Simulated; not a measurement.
# Band-structure calculation, with input and output: Hf2Si (part 1 of 2)

Hf2Si (slab, 24 atoms in the cell), computed with DFT PBE, scalar-relativistic, plane waves, PAW, no spin polarisation.

The structure derives from a Materials Project entry. It belongs to a series of runs on one base structure; here: bands of the relaxed slab.

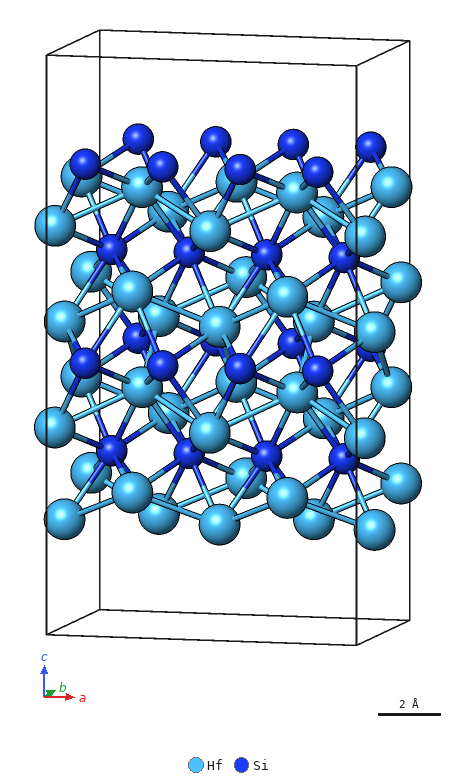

*The structure as given in the input (ball-and-stick view of the 2 × 1 repeat of the cell, with the vacuum cut short, seen slightly off an axis). An atom can appear more than once, as a periodic image.*

Input
```yaml
crystal:
  lattice:
    - [5.1931501918, 0.0, 0.0]
    - [0.0, 6.5837575209, 0.0]
    - [0.0, 0.0, 27.1345408802]
  atoms:
    - { symbol: Hf, position: [0.0, 0.3410485969, 0.2814386873] }
    - { symbol: Hf, position: [0.5, 0.6589514031, 0.2814386873] }
    - { symbol: Hf, position: [0.0, 0.8411557126, 0.3221926316] }
    - { symbol: Hf, position: [0.5, 0.1588442874, 0.3221926316] }
    - { symbol: Si, position: [0.25, 0.5, 0.36059471] }
    - { symbol: Si, position: [0.75, 0.5, 0.36059471] }
    - { symbol: Hf, position: [0.5, 0.8426389935, 0.3972097744] }
    - { symbol: Hf, position: [0.0, 0.1573610065, 0.3972097744] }
    - { symbol: Hf, position: [0.5, 0.3426455115, 0.4433974024] }
    - { symbol: Hf, position: [0.0, 0.6573544885, 0.4433974024] }
    - { symbol: Si, position: [0.75, 0.0, 0.4808296042] }
    - { symbol: Si, position: [0.25, 0.0, 0.4808296042] }
    - { symbol: Hf, position: [0.0, 0.3422094068, 0.5190919467] }
    - { symbol: Hf, position: [0.5, 0.6577905932, 0.5190919467] }
    - { symbol: Hf, position: [0.0, 0.8418441279, 0.5638621093] }
    - { symbol: Hf, position: [0.5, 0.1581558721, 0.5638621093] }
    - { symbol: Si, position: [0.25, 0.5, 0.6024056774] }
    - { symbol: Si, position: [0.75, 0.5, 0.6024056774] }
    - { symbol: Hf, position: [0.5, 0.8364110325, 0.6394209686] }
    - { symbol: Hf, position: [0.0, 0.1635889675, 0.6394209686] }
    - { symbol: Hf, position: [0.5, 0.3400227302, 0.6837578741] }
    - { symbol: Hf, position: [0.0, 0.6599772698, 0.6837578741] }
    - { symbol: Si, position: [0.75, 0.0, 0.7200208025] }
    - { symbol: Si, position: [0.25, 0.0, 0.7200208025] }
basis:
  ecutwfc: 420
kpoints:
  mp_grid: { grid: [7, 6, 1] }
  band_path:
    path: [[0.5, 0, 0], [0, 0, 0], [0, 0.5, 0], [0.5, 0.5, 0], [0, 0, 0]]
    npoints: 12
hamiltonian:
  xc: pbe
scf:
  occupations: { method: gaussian, width: 0.1 }
  n_extra_bands: 54
output:
  forces: true
  eigenvalues: true
  populations: true
  fatbands: true
  write_density: true
  write_potential: true
  elf: true
  volumetric_format: npy
efield:
  axis: 3
  dipole_correction: true
  ramp_width: 0.04
```

Machine: 8 threads of AMD EPYC (Zen 3), 24 GiB of memory available, shared host.

Launch command:
```bash
dft run input.yaml --threads 8 --pin off --max-ram 15360MiB --backend cpu --events-out ev --progress --plain --runs-dir out
```

Log
```
scf.n_extra_bands = 54 over 224 filled bands (N_el = 448.0): the run solves 278 bands
Engine: dft, x86_64-unknown-linux-gnu
Pseudopotentials: kind: paw
Pseudopotential: Hf, paw, valence charge 26, recommended cutoff 420 eV (normal), Hf.paw
Pseudopotential: Si, paw, valence charge 4, recommended cutoff 420 eV (normal), Si.paw
Functional definition: PBE
  parameter kappa = 0.804
  parameter beta = 0.06672455060314922
  exchange = pbe_x(kappa = kappa, mu = beta*pi^2/3)
  correlation = pbe_c(beta = beta)
Crystal: 24 atoms, lattice volume = 927.742 Å³
Basis set: ecut = 420 eV, 18097 PW (Γ), exchange–correlation on 72×90×384 points (8 copies of the dense FFT grid, shifted against one another)
Bands: 278, of which v1, the nominal top of the filled ones, is band 224 counted from 1 (223 counted from 0)
Symmetry: 4 space group operations
Space group: Pma2 (ITA 28), of the structure as read, at distance tolerance 9.8e-5 Å
k-points: 16 of 42
Non-local potential: Hf, projectors of the file, l = 0: 3, l = 1: 2, l = 2: 2, l = 3: 3
Non-local potential: Si, projectors of the file, l = 0: 2, l = 1: 2, l = 2: 2
PAW form: soft (Blöchl's): semilocal exchange-correlation on the pseudo side does not see the compensation charge
PAW one-centre angular grid: Hf, 590 points (default); XC on 64 Gauss nodes
PAW one-centre angular grid: Si, 110 points (default); XC on 64 Gauss nodes
Initial density: superposition of atomic densities (neutral atoms: chi_scale 0, normalization atom), corrected by the library's trained network
Initial wavefunctions: pseudopotential atomic-orbital guess
Functional: x = pbe(κ = 0.804, μ = 0.2195149727645171), c = pbe(β = 0.06672455060314922)
SCF iter   1: F=—  HF=-256635.569185 eV  |F-HF|=—  |Δ(HF+E_count)|=         —  Δρ=7.76e-3  dr2=2.34e1  ethr=1.77e-3  p=-0.122 e·Å  D=-2.37e-2 V/Å  ΔV_dip=0.64 eV  dr2_dipole=7.36e0  V_vac-E_F(+/−)=4.88/4.24 eV  ⟨swp⟩=7.1  Hψ=15889  notcnv=0  defer=210
efield: sawtooth ramp at fractional position 0.9807 (placed from the atoms, in the widest stretch of the axis that holds none; the zero of the levels goes with the place), width 0.0400; the density the first Hamiltonian is built on has a dipole p = -0.122 e·Å; the dipole correction subtracts the counter field D = -2.37e-2 V/Å, which shifts the + side's vacuum level by +0.64 eV against the − side's; the planar-averaged density in the ramp window peaks in size at 9.2e-5 e/Å³
preconditioner: auto → LDOS  [metal: Δε(μ)=0.006 eV  Ē_g=16.895 eV  σ=0.100 eV  W_gap=0.03  n_scr=218 (ndim 8)  ℏωp=24.9 eV  f_vac=0.464  D(μ)=20.69/eV (n_scr^D=126)  β→1.0]
SCF iter   2: F=—  HF=-256635.058100 eV  |F-HF|=—  |Δ(HF+E_count)|=   5.11e-1  Δρ=3.32e-3  dr2=1.31e0  ethr=1.77e-3  p=-0.217 e·Å  D=-4.23e-2 V/Å  ΔV_dip=1.15 eV  dr2_dipole=8.30e-1  V_vac-E_F(+/−)=4.59/3.44 eV  ⟨swp⟩=2.0  Hψ=5246  notcnv=0  defer=703
SCF iter   3: F=—  HF=-256635.016279 eV  |F-HF|=—  |Δ(HF+E_count)|=   4.18e-2  Δρ=1.50e-3  dr2=2.01e-1  ethr=2.93e-4  p=-0.188 e·Å  D=-3.67e-2 V/Å  ΔV_dip=1.00 eV  dr2_dipole=7.02e-4  V_vac-E_F(+/−)=4.58/3.59 eV  ⟨swp⟩=2.0  Hψ=5407  notcnv=0  defer=703
SCF iter   4: F=—  HF=-256635.005166 eV  |F-HF|=—  |Δ(HF+E_count)|=   1.11e-2  Δρ=5.43e-4  dr2=1.80e-2  ethr=4.48e-5  p=-0.194 e·Å  D=-3.77e-2 V/Å  ΔV_dip=1.02 eV  dr2_dipole=8.00e-3  V_vac-E_F(+/−)=4.55/3.52 eV  ⟨swp⟩=2.2  Hψ=6867  notcnv=0  defer=696
SCF iter   5: F=—  HF=-256635.004116 eV  |F-HF|=—  |Δ(HF+E_count)|=   1.05e-3  Δρ=2.06e-4  dr2=2.83e-3  ethr=4.03e-6  p=-0.192 e·Å  D=-3.75e-2 V/Å  ΔV_dip=1.02 eV  dr2_dipole=1.85e-3  V_vac-E_F(+/−)=4.53/3.51 eV  ⟨swp⟩=2.1  Hψ=7084  notcnv=0  defer=696
SCF iter   6: F=—  HF=-256635.003986 eV  |F-HF|=—  |Δ(HF+E_count)|=   1.31e-4  Δρ=7.12e-5  dr2=1.26e-4  ethr=6.32e-7  p=-0.191 e·Å  D=-3.73e-2 V/Å  ΔV_dip=1.01 eV  dr2_dipole=3.07e-6  V_vac-E_F(+/−)=4.52/3.51 eV  ⟨swp⟩=2.0  Hψ=6312  notcnv=0  defer=696
SCF iter   7: F=—  HF=-256635.003988 eV  |F-HF|=—  |Δ(HF+E_count)|=   2.56e-6  Δρ=3.37e-5  dr2=1.98e-5  ethr=2.81e-8  p=-0.191 e·Å  D=-3.72e-2 V/Å  ΔV_dip=1.01 eV  dr2_dipole=6.13e-7  V_vac-E_F(+/−)=4.52/3.51 eV  ⟨swp⟩=2.5  Hψ=7075  notcnv=0  defer=696
SCF iter   8: F=—  HF=-256635.004608 eV  |F-HF|=—  |Δ(HF+E_count)|=   6.20e-4  Δρ=1.55e-5  dr2=7.05e-6  ethr=4.42e-9  p=-0.191 e·Å  D=-3.72e-2 V/Å  ΔV_dip=1.01 eV  dr2_dipole=1.25e-6  V_vac-E_F(+/−)=4.52/3.51 eV  ⟨swp⟩=2.0  Hψ=7443  notcnv=0  defer=696
SCF iter   9: F=—  HF=-256635.004608 eV  |F-HF|=—  |Δ(HF+E_count)|=   4.68e-7  Δρ=4.47e-6  dr2=3.85e-7  ethr=1.57e-9  p=-0.191 e·Å  D=-3.72e-2 V/Å  ΔV_dip=1.01 eV  dr2_dipole=2.00e-9  V_vac-E_F(+/−)=4.52/3.51 eV  ⟨swp⟩=2.0  Hψ=7099  notcnv=0  defer=696
SCF iter  10: F=—  HF=-256635.004609 eV  |F-HF|=—  |Δ(HF+E_count)|=   1.54e-7  Δρ=2.11e-6  dr2=1.73e-7  ethr=2.23e-11  p=-0.191 e·Å  D=-3.72e-2 V/Å  ΔV_dip=1.01 eV  dr2_dipole=7.62e-8  V_vac-E_F(+/−)=4.52/3.51 eV  ⟨swp⟩=23.1  Hψ=48474  notcnv=0
SCF iter  11: F=-256635.004609 eV  HF=-256635.004609 eV  |F-HF|=5.70e-9  |Δ(HF+E_count)|=   6.31e-8  Δρ=8.66e-7  dr2=1.82e-8  ethr=2.23e-11  p=-0.191 e·Å  D=-3.72e-2 V/Å  ΔV_dip=1.01 eV  dr2_dipole=3.17e-10  V_vac-E_F(+/−)=4.52/3.51 eV  ⟨swp⟩=13.9  Hψ=37151  notcnv=0
SCF 1 converged in 11 iterations: F = -256635.004609 eV  dr2 = 1.82e-8
  greatest PAW one-centre occupation: 0.998 electrons in one spin orbital (limit 2), on the Hf atom at site 3 (counted from 0), in its partial waves of l = 0
```

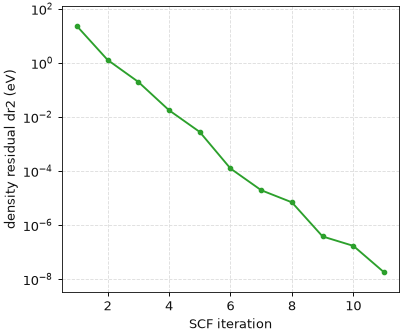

*Convergence of the self-consistent field: density residual dr2 against the SCF iteration.*

The residual falls at every step.

```
NSCF: frozen V_eff on 49 k-points
efield: sawtooth ramp at fractional position 0.9807 (kept from the solve that this one continues, or follows in the run), width 0.0400; the density the first Hamiltonian is built on has a dipole p = -0.191 e·Å; the dipole correction subtracts the counter field D = -3.72e-2 V/Å, which shifts the + side's vacuum level by +1.01 eV against the − side's; the planar-averaged density in the ramp window peaks in size at 1.3e-6 e/Å³
WARN: The output density's exchange-correlation potential varies sharply where the density is thin. Do not read a vacuum level from v_tot or v_xc, or from such a field of the output density. On a cell that repeats whose density bears no net charge and no dipole along the vacuum's axis use v_es (v_loc + v_h of the components); under efield.dipole_correction with no amplitude use v_es + v_field, which holds any external_charges[].barrier, or the levels of the report's work_function block, which leave it out; under a non-zero efield.amplitude the vacuum is tilted and has no level; on a cell that repeats and bears such a dipole with no correction it is tilted too, and efield.dipole_correction with no amplitude gives each side of its ramp a level where efield: is served; in a cell that repeats whose density bears a net charge (total_charge, or a fill off its count) it is curved and has none; of a slab under crystal.periodic whose density bears no net charge use v_es, which has a level on each side, short of where the two are joined; of another it falls or rises all the way out and has none; of a slab beside external_charges read slab_vacuum_level instead, which it has where they leave it neutral. The grid or the basis barely resolves most such structure, and the values can differ between equally converged runs; as a rule a tighter scf.convergence.dr2_threshold does not remove it. Where the density itself ripples (under the LDA too) a higher basis.ecutwfc lessens it. The files hold the spikes' plane waves up to the density's cutoff. Files: v_tot_of_output_density and the like, and their columns of v_z.tsv (output.write_potential); v_xc_of_output_density and the like, and their columns of v_comp_z.tsv (output.write_potential_components). Measured: with its Gaussian average of σ = 0.25 Å subtracted twice, the exchange-correlation potential is over 0.1 eV at 198 of the grid points where the equally averaged density (valence and model cores) is under 1e-3 e/Å³, and 0.222 eV at the most among them, at an averaged density of 4.3e-8 e/Å³. See output.write_potential in the manual, Limitations
SCF converged after 11 iterations
Free energy (F): -256635.004609 eV
Harris-Foulkes:  -256635.004609 eV  (|F-HF|=5.70e-9)
Internal energy: -256634.893647 eV  (E = F + TS)
E sigma→0 (E₀):  -256634.949128 eV
Entropy (-TS):   -0.110962 eV (-4.623 meV/atom)
Fermi energy:    6.840941 eV
Dipole field:    D = -0.037172 V/Å  (p = -0.190580 e·Å, saw-weighted, corrected)
Work function:   Φ+ = 4.5189 eV   Φ− = 3.5103 eV
Levels:          The Fermi level and band energies are counted from a zero that moves with the ramp; work functions are not
--- Per-component energies (eV) ---
  E_band       = -4708.698808
  E_kinetic    = 7097.958928
  E_local      = -749149.095476  (includes V_loc(G=0)·N_el)
  E_nonlocal   = -19707.488995
  E_hartree    = 369465.342077
  E_xc         = -5241.640449
  E_vxc        = -4632.496086  (∫ρ·V_xc dr)
  E_paw        = -114936.592228  (= ΣΔE_a)
  E_vpaw       = 22758.589808  (= ΣTr[D̂ρ^β])
  E_aug_tail   = 0.000028  (compensation charges beyond the density's cutoff)
  E_efield     = 0.003542  (sawtooth field / dipole correction)
  E_vefield    = -6.848415  (∫n·V_field dr)
  E_ewald      = 255836.618926
  E_smearing   = -0.110962  (= −TS)
  E_closure    = 0.000000  (closes the sum)
  Σ components = -256635.004609   (vs F -256635.004609, Δ=0.00e0)
--- Forces (eV/Å), atoms counted from 1 ---
  atom   1  Hf     0.00000000     0.00109614    -0.00337854
  atom   2  Hf     0.00000000    -0.00109614    -0.00337854
  atom   3  Hf     0.00000000     0.01752775    -0.00157151
  atom   4  Hf     0.00000000    -0.01752775    -0.00157151
  atom   5  Si    -0.00000000     0.00000000     0.00822123
  atom   6  Si    -0.00000000    -0.00000000     0.00822123
  atom   7  Hf     0.00000000     0.00522128    -0.00422999
  atom   8  Hf     0.00000000    -0.00522128    -0.00422999
  atom   9  Hf     0.00000000    -0.01234784    -0.00440159
  atom  10  Hf     0.00000000     0.01234784    -0.00440159
  atom  11  Si     0.00000000     0.00000000     0.00105231
  atom  12  Si     0.00000000     0.00000000     0.00105231
  atom  13  Hf     0.00000000    -0.00083152     0.00312597
  atom  14  Hf     0.00000000     0.00083152     0.00312597
  atom  15  Hf     0.00000000    -0.00418744    -0.00259342
  atom  16  Hf     0.00000000     0.00418744    -0.00259342
  atom  17  Si    -0.00000000     0.00000000     0.00522064
  atom  18  Si     0.00000000     0.00000000     0.00522064
  atom  19  Hf     0.00000000    -0.01217709    -0.00652634
  atom  20  Hf     0.00000000     0.01217709    -0.00652634
  atom  21  Hf     0.00000000    -0.00135663    -0.00549970
  atom  22  Hf     0.00000000     0.00135663    -0.00549970
  atom  23  Si     0.00000000     0.00000000     0.01058584
  atom  24  Si     0.00000000     0.00000000     0.01058584
  max |Σ_I F_I| component: 9.81e-6 eV/Å
--- Band table (eV; the first three rows and the last of 16) ---
  k-point 0: bands = ["-55.5443", "-55.5342", "-55.1461", "-55.1362", "-54.8828", "-54.8717", "-54.6393", "-54.6280", "-54.5860", "-54.5636", ... 68 levels left out ..., "-5.1762", "-5.1714", "-5.1684", "-5.1650", "-5.1515", "-5.1451", "-5.1320", "-5.1205", "-5.1202", "-5.1201", "-5.0616", "-5.0613", "-5.0580", "-5.0523", "-4.8805", "-4.8764", "-4.8758", "-4.8735", "-4.8706", "-4.8642", "-4.8627", "-4.8580", "-4.8541", "-4.8526", "-4.8467", "-4.8426", "-4.8373", "-4.8357", "-4.6265",
      "-4.6258", "-4.6253", "-4.6201", "-4.6183", "-4.6180", "-4.6143", "-4.6128", "-4.6100", "-4.6088", "-4.6074", "-4.6048", "-4.6047", "-4.6021", "-4.5752", "-4.5669", "-4.5629", "-4.5584", "-4.5573", "-4.5571", "-4.5553", "-4.5520", "-4.5519", "-4.5504", "-4.5478", "-4.5465", "-4.5463", "-4.5456", "-4.5443", "-4.5439", "-4.5436", "-4.5399", "-4.5396", "-4.5383", "-4.5378", "-4.5367", "-4.5356", "-4.5350", "-4.5307", "-4.5307", "-4.5303",
      "-4.5288", "-4.5276", "-4.5252", "-4.5249", "-4.5243", "-4.5242", "-4.5211", "-4.5206", "-4.5183", "-4.5162", "-4.5148", "-4.5040", "-4.5038", "-4.5029", "-4.4963", "-4.4793", "-4.4771", "-4.4766", "-4.4728", "-4.4725", "-4.4673", "-4.4652", "-4.4644", "-4.4544", "-4.4523", "-4.4436", "-4.4422", "-4.4422", "-4.4411", "-3.6229", "-3.2437", "-2.6361", "-1.9843", "0.8111", "1.0353", "1.3346", "1.5231", "1.6602", "1.6924", "1.8357",
      "1.9825", "2.2413", "2.2887", "2.3027", "2.6274", "2.9656", "3.0405", "3.3817", "4.0612", "4.2581", "4.6140", "4.7633", "4.7906", "4.9061", "4.9416", "5.0798", "5.2620", "5.2659", "5.3356", "5.3399", "5.3521", "5.5970", "5.7135", "5.7666", "5.8031", "5.8111", "5.9013", "5.9342", "6.0043", "6.0235", "6.2556", "6.2644", "6.2877", "6.2993", "6.6151", "6.7356", "6.8431", "6.8436", "6.8638", "7.1943",
      "7.4637", "7.6262", "7.8339", "7.9016", "7.9416", "7.9779", "8.1293", "8.1488", "8.1562", "8.4839", "8.5894", "8.6051", "8.7422", "8.8226", "8.8397", "8.8947", "8.9030", "9.0037", "9.0730", "9.1392", "9.2272", "9.4427", "9.4561", "9.7416", "9.7993", "9.8523", "9.9012", "10.0334", "10.2537", "10.3161", "10.4693", "10.5887", "10.6607", "10.7289", "10.8703", "10.9144", "11.0011", "11.1446", "11.3375", "11.4854",
      "11.5824", "11.7081", "11.7718", "11.7872", "11.8308", "11.8908", "11.9730", "12.0176", "12.0180", "12.0478", "12.1064"]
```
